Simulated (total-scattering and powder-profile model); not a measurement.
# Lines and peaks in the powder pattern of Cu₃C₂H₂O₈

Azurite (Cu₃C₂H₂O₈), monoclinic, space group P2₁/c (No. 14); a = 5.011 Å, b = 5.850 Å, c = 10.353 Å and β = 92.4°. The scan is simulated, not measured: kinematic lines for Cu Kα₁ and Kα₂ radiation, an instrument's peak width, crystallites of 200 nm and a microstrain of 0.1 %, a background and counting noise; each point is the mean of two steps.

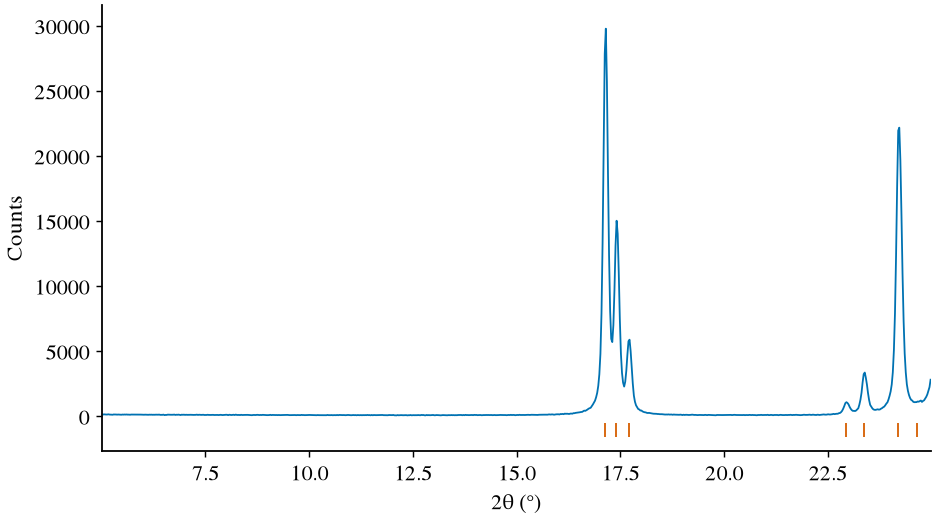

The ticks mark the lines that reach 0.4 % of the strongest; all six that reach 3 % of the strongest form maxima of their own. The highest peak, at 17.14°, is (002) with d = 5.172 Å. Kα₂ sets a second peak of half the height beside each line, 0.06° higher for (102̄) at 24.2°, where a line is 0.13° wide, so that the two merge.
